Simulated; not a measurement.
**C7H6MoO5S: single points with varied inputs**

Aim: run C7H6MoO5S under a spread of inputs, and see what each costs and gives.

Method: the settings change from run to run; program: unnamed code, Gaussian basis.

## 1. The molecule

An earlier PBE0-D4 in a triple-zeta def2 set relaxation fixed the geometry. Mo takes a core potential in def2 sets; no spin-orbit term is included.

SMILES `C[S+](C)[Mo-6]([C]#[O+])([C]#[O+])([C]#[O+])([C]#[O+])[C]#[O+]`, 20 atoms, charge 0, spin multiplicity 1.

Atoms are counted from 1 here; the program's logs count them from 0.

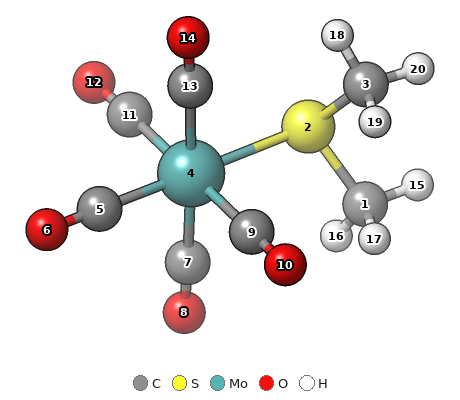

The geometry (carbon grey, sulfur yellow, molybdenum teal, oxygen red, hydrogen white); atoms are numbered from 1 in the order of the file.

## 2. CAM-B3LYP/def2-TZVP

Set apart from the defaults: relativity set to scalar.

Input file in.yaml:

```yaml
crystal:
  periodic: [false, false, false]
  atoms:
    - {symbol: C, position_ang: [-1.400862, -0.269848, 2.025735]}
    - {symbol: S, position_ang: [-0.110783, -1.050165, 1.047855]}
    - {symbol: C, position_ang: [1.318171, -0.562902, 2.022585]}
    - {symbol: Mo, position_ang: [0.010579, 0.117195, -1.223252]}
    - {symbol: C, position_ang: [0.099036, 0.996431, -2.994383]}
    - {symbol: O, position_ang: [0.150691, 1.512505, -4.015121]}
    - {symbol: C, position_ang: [-2.016545, 0.319726, -1.273790]}
    - {symbol: O, position_ang: [-3.148550, 0.448553, -1.331171]}
    - {symbol: C, position_ang: [0.175004, 1.928340, -0.314468]}
    - {symbol: O, position_ang: [0.268869, 2.949180, 0.188486]}
    - {symbol: C, position_ang: [-0.151864, -1.699680, -2.148646]}
    - {symbol: O, position_ang: [-0.240009, -2.696640, -2.691932]}
    - {symbol: C, position_ang: [2.040722, -0.053431, -1.256755]}
    - {symbol: O, position_ang: [3.177699, -0.133176, -1.304649]}
    - {symbol: H, position_ang: [-1.407393, -0.699424, 3.028320]}
    - {symbol: H, position_ang: [-2.351163, -0.481782, 1.537536]}
    - {symbol: H, position_ang: [-1.251527, 0.809040, 2.074635]}
    - {symbol: H, position_ang: [2.200040, -0.974483, 1.533465]}
    - {symbol: H, position_ang: [1.403658, 0.522991, 2.069601]}
    - {symbol: H, position_ang: [1.234237, -0.982419, 3.025940]}
basis:
  gaussian: {orbitals: def2-TZVP}
hamiltonian: {xc: {name: CAM-B3LYP}, pseudopotentials: {relativity: scalar}}
```

Launch:

```console
> dft run in.yaml --threads 11 --pin off --events-out ev --progress --plain --max-ram 120832MiB --backend cuda --devices 0, --max-vram 75GiB
```

Output:

```text
Functional definition: CAM-B3LYP
  name "CAM-B3LYP"
  cite "Yanai, Tew & Handy, Chem. Phys. Lett. 393, 51 (2004) doi:10.1016/j.cplett.2004.06.011"
  cite "Iikura, Tsuneda, Yanai & Hirao, J. Chem. Phys. 115, 3540 (2001) doi:10.1063/1.1383587"
  cite "Becke, Phys. Rev. A 38, 3098 (1988) doi:10.1103/PhysRevA.38.3098"
  cite "Lee, Yang & Parr, Phys. Rev. B 37, 785 (1988) doi:10.1103/PhysRevB.37.785"
  cite "Vosko, Wilk & Nusair, Can. J. Phys. 58, 1200 (1980) doi:10.1139/p80-159"
  parameter alpha = 0.19
  parameter beta = 0.46
  parameter omega = 0.33/bohr
  parameter ac = 0.81
  # Exact exchange under (alpha + beta erf(omega r))/r, Becke's under what is left of 1/r.
  exchange = (1 - alpha - beta)*b88_x + beta*b88_x_sr(omega) + alpha*exact_x + beta*exact_x_lr(omega)
  correlation = (1 - ac)*vwn5_c + ac*lyp_c
2921 factors; their error is unknown
674 factors; integrals over basis functions are off by at most 1.1e-5 eV
mean field evaluation 1: about -30309.0593 eV, gradient 8.6e1 eV
mean field evaluation 2: about -30301.4069 eV, gradient 1.1e2 eV
mean field evaluation 4: about -30321.3095 eV, gradient 1.5e1 eV
mean field evaluation 8: about -30321.7103 eV, gradient 2.8e-1 eV
mean field evaluation 16: about -30321.7880 eV, gradient 1.7e-3 eV
mean field -30321.78802192 eV, -1114.3051569593 hartree, gradient 5.3e-5 eV, S^2 0.000000; 0 other end points of the search recorded, 0 dependent functions left out
reference -30321.78821940 eV, -1114.3051642168 hartree; 59, 59 occupied and 426, 426 virtual orbitals, 2921 factors
Total energy: -30321.78821940 eV, -1114.3051642168 hartree
Relativity: scalar
```

Run time: 2.6 s. Hardware: 1 × H100 with 11 threads of AMD EPYC 7R13, shared host.

## 3. HSE06/def2-TZVPP

Options: the search for lower states set to light.

in.yaml, as its differences from that of step 2:

```diff
@@ -24,3 +24,4 @@
 basis:
-  gaussian: {orbitals: def2-TZVP}
-hamiltonian: {xc: {name: CAM-B3LYP}, pseudopotentials: {relativity: scalar}}
+  gaussian: {orbitals: def2-TZVPP}
+hamiltonian: {xc: {name: HSE06}}
+scf: {lower_state_search: light}
```

The command is unchanged.

Output (excerpt; [...] marks lines left out):

```text
Functional definition: HSE06
  name "HSE06"
  cite "Heyd, Scuseria & Ernzerhof, J. Chem. Phys. 118, 8207 (2003) doi:10.1063/1.1564060"
  cite "Krukau, Vydrov, Izmaylov & Scuseria, J. Chem. Phys. 125, 224106 (2006) doi:10.1063/1.2404663"
  cite "Heyd & Scuseria, J. Chem. Phys. 120, 7274 (2004) doi:10.1063/1.1668634"
  cite "Ernzerhof & Perdew, J. Chem. Phys. 109, 3313 (1998) doi:10.1063/1.476928"
  cite "Perdew, Burke & Ernzerhof, Phys. Rev. Lett. 77, 3865 (1996) doi:10.1103/PhysRevLett.77.3865"
  parent pbe
[...]
  # The whole range is PBE's own exchange, as in plane waves. The composition of these papers is wPBEh.
[...]
3053 factors; their error is unknown
179 factors; integrals over basis functions are off by at most 2.2e-7 eV
[...]
mean field -30270.05798124 eV, -1112.4041130282 hartree, gradient 2.2e-5 eV, S^2 0.000000; 0 other end points of the search recorded, 0 dependent functions left out
reference -30270.05804705 eV, -1112.4041154469 hartree; 59, 59 occupied and 495, 495 virtual orbitals, 3053 factors
Total energy: -30270.05804705 eV, -1112.4041154469 hartree
```

Run time: 2.4 s. Hardware: 1 × H100 with 11 threads of AMD EPYC 7R13, shared host.

## 4. r2SCAN0/cc-pVTZ-DK

This run has atoms shaken by 0.03 Å, D3(BJ) dispersion.

Input file in.yaml:

```yaml
crystal:
  periodic: [false, false, false]
  atoms:
    - {symbol: C, position_ang: [-1.422968, -0.264431, 2.037769]}
    - {symbol: S, position_ang: [-0.135681, -1.008412, 1.026632]}
    - {symbol: C, position_ang: [1.284943, -0.519127, 2.017595]}
    - {symbol: Mo, position_ang: [0.002381, 0.126314, -1.187926]}
    - {symbol: C, position_ang: [0.093446, 1.046079, -2.993456]}
    - {symbol: O, position_ang: [0.141270, 1.437016, -3.959835]}
    - {symbol: C, position_ang: [-2.028072, 0.312328, -1.268668]}
    - {symbol: O, position_ang: [-3.149118, 0.469660, -1.290244]}
    - {symbol: C, position_ang: [0.137814, 1.950903, -0.303639]}
    - {symbol: O, position_ang: [0.285614, 2.920744, 0.174217]}
    - {symbol: C, position_ang: [-0.156408, -1.691930, -2.169925]}
    - {symbol: O, position_ang: [-0.198835, -2.692794, -2.695488]}
    - {symbol: C, position_ang: [2.031973, -0.035194, -1.230617]}
    - {symbol: O, position_ang: [3.234865, -0.194367, -1.304130]}
    - {symbol: H, position_ang: [-1.409420, -0.702185, 3.046524]}
    - {symbol: H, position_ang: [-2.391808, -0.489705, 1.514226]}
    - {symbol: H, position_ang: [-1.285040, 0.833756, 2.034621]}
    - {symbol: H, position_ang: [2.191745, -0.980651, 1.552891]}
    - {symbol: H, position_ang: [1.426623, 0.516794, 2.087077]}
    - {symbol: H, position_ang: [1.188163, -0.963469, 3.092227]}
basis:
  gaussian: {orbitals: cc-pVTZ-DK}
hamiltonian: {xc: {name: r2SCAN0}, dispersion: d3bj}
output: {forces: true}
```

Same command.

Output (excerpt; [...] marks lines left out):

```text
Warning: the engine holds no damping parameters fitted to this dispersion correction and functional, so the run takes those fitted to r2scan0 beside the three-body term, which d3bj leaves out (hamiltonian.dispersion, under Limitations)
Functional definition: r2SCAN0
  name "r2SCAN0"
  cite "Bursch, Neugebauer, Ehlert & Grimme, J. Chem. Phys. 156, 134105 (2022) doi:10.1063/5.0086040"
  cite "Furness, Kaplan, Ning, Perdew & Sun, J. Phys. Chem. Lett. 11, 8208 (2020) doi:10.1021/acs.jpclett.0c02405"
  cite "Furness, Kaplan, Ning, Perdew & Sun, J. Phys. Chem. Lett. 11, 9248 (2020) doi:10.1021/acs.jpclett.0c03077"
  parent r2scan
[...]
3413 factors; their error is unknown
[...]
mean field -138625.61895478 eV, -5094.3975327690 hartree, gradient 3.2e-5 eV, S^2 0.000000; 0 other end points of the search recorded, 0 dependent functions left out
[...]
reference -138625.61897996 eV, -5094.3975336940 hartree; 73, 73 occupied and 482, 482 virtual orbitals, 3413 factors
[...]
Atom 9 at     0.285614     2.920744     0.174217 Å, force     0.654042     5.699084     2.660002 eV/Å
Atom 10 at    -0.156408    -1.691930    -2.169925 Å, force     0.381553     0.486866     0.682166 eV/Å
Atom 11 at    -0.198835    -2.692794    -2.695488 Å, force    -0.148253    -0.256071    -0.308882 eV/Å
Atom 12 at     2.031973    -0.035194    -1.230617 Å, force     6.135812    -1.125445    -0.299385 eV/Å
Atom 13 at     3.234865    -0.194367    -1.304130 Å, force    -6.601671     1.012135     0.397912 eV/Å
Atom 14 at    -1.409420    -0.702185     3.046524 Å, force    -0.039738     0.300207    -0.491792 eV/Å
Atom 15 at    -2.391808    -0.489705     1.514226 Å, force     0.987753     0.193546     0.725862 eV/Å
Atom 16 at    -1.285040     0.833756     2.034621 Å, force    -0.133390    -0.699357     0.271825 eV/Å
Atom 17 at     2.191745    -0.980651     1.552891 Å, force    -0.902849     0.440159     0.386520 eV/Å
Atom 18 at     1.426623     0.516794     2.087077 Å, force    -0.030704     1.427226    -0.063220 eV/Å
Atom 19 at     1.188163    -0.963469     3.092227 Å, force     0.091650     0.795930    -2.018927 eV/Å
Dipole moment:    -0.231072     0.024619     0.859189 e Å
```

Run time: 4.4 s. Hardware: 1 × H100 with 11 threads of AMD EPYC 7R13, shared host.

Largest force 15.142 eV/Å, dipole 4.28 D.

## 5. SVWN5/cc-pVTZ-DK

Options: high accuracy, the search for lower states set to off.

Input file in.yaml:

```yaml
crystal:
  periodic: [false, false, false]
  atoms:
    - {symbol: C, position_ang: [-1.400862, -0.269848, 2.025735]}
    - {symbol: S, position_ang: [-0.110783, -1.050165, 1.047855]}
    - {symbol: C, position_ang: [1.318171, -0.562902, 2.022585]}
    - {symbol: Mo, position_ang: [0.010579, 0.117195, -1.223252]}
    - {symbol: C, position_ang: [0.099036, 0.996431, -2.994383]}
    - {symbol: O, position_ang: [0.150691, 1.512505, -4.015121]}
    - {symbol: C, position_ang: [-2.016545, 0.319726, -1.273790]}
    - {symbol: O, position_ang: [-3.148550, 0.448553, -1.331171]}
    - {symbol: C, position_ang: [0.175004, 1.928340, -0.314468]}
    - {symbol: O, position_ang: [0.268869, 2.949180, 0.188486]}
    - {symbol: C, position_ang: [-0.151864, -1.699680, -2.148646]}
    - {symbol: O, position_ang: [-0.240009, -2.696640, -2.691932]}
    - {symbol: C, position_ang: [2.040722, -0.053431, -1.256755]}
    - {symbol: O, position_ang: [3.177699, -0.133176, -1.304649]}
    - {symbol: H, position_ang: [-1.407393, -0.699424, 3.028320]}
    - {symbol: H, position_ang: [-2.351163, -0.481782, 1.537536]}
    - {symbol: H, position_ang: [-1.251527, 0.809040, 2.074635]}
    - {symbol: H, position_ang: [2.200040, -0.974483, 1.533465]}
    - {symbol: H, position_ang: [1.403658, 0.522991, 2.069601]}
    - {symbol: H, position_ang: [1.234237, -0.982419, 3.025940]}
basis:
  gaussian: {orbitals: cc-pVTZ-DK}
hamiltonian: {xc: {name: SVWN5}}
accuracy: high
scf: {lower_state_search: off}
output: {forces: true}
```

Same command.

Output (excerpt; [...] marks lines left out):

```text
Functional definition: SVWN5
  name "SVWN5"
  cite "Dirac, Proc. Camb. Phil. Soc. 26, 376 (1930) doi:10.1017/S0305004100016108"
  cite "Slater, Phys. Rev. 81, 385 (1951) doi:10.1103/PhysRev.81.385"
  cite "Vosko, Wilk & Nusair, Can. J. Phys. 58, 1200 (1980) doi:10.1139/p80-159"
[...]
9920 factors; integrals over basis functions are off by at most 6.7e-8 eV
[...]
mean field -138337.23502049 eV, -5083.7996186574 hartree, gradient 7.5e-8 eV, S^2 0.000000; 0 other end points of the search recorded, 0 dependent functions left out
[...]
reference -138337.23502985 eV, -5083.7996190014 hartree; 73, 73 occupied and 482, 482 virtual orbitals, 9920 factors
Total energy: -138337.23502985 eV, -5083.7996190014 hartree
Relativity: scalar
Atom 0 at    -1.400862    -0.269848     2.025735 Å, force     0.269058    -0.104513    -0.147431 eV/Å
[...]
Atom 12 at     2.040722    -0.053431    -1.256755 Å, force    -1.305302     0.088233     0.062548 eV/Å
Atom 13 at     3.177699    -0.133176    -1.304649 Å, force     0.911295    -0.065272    -0.033068 eV/Å
Atom 14 at    -1.407393    -0.699424     3.028320 Å, force     0.019614    -0.132852     0.268281 eV/Å
Atom 15 at    -2.351163    -0.481782     1.537536 Å, force    -0.261631    -0.056859    -0.173752 eV/Å
Atom 16 at    -1.251527     0.809040     2.074635 Å, force     0.065736     0.324806    -0.015049 eV/Å
Atom 17 at     2.200040    -0.974483     1.533465 Å, force     0.243033    -0.110909    -0.173443 eV/Å
Atom 18 at     1.403658     0.522991     2.069601 Å, force     0.005125     0.330198    -0.014723 eV/Å
Atom 19 at     1.234237    -0.982419     3.025940 Å, force    -0.047124    -0.125006     0.268634 eV/Å
Dipole moment:    -0.020791    -0.217456     1.105166 e Å
Checks for a lower state left out: stability, starts, cluster_reference, orbital_swaps, neighbouring_geometries, increment
```

It took 16 s on 1 × H100 with 11 threads of AMD EPYC 7R13, shared host; peak host memory 2.8 GiB.

Largest force 1.332 eV/Å, dipole 5.41 D.

(Continued in part 2 of 2.)
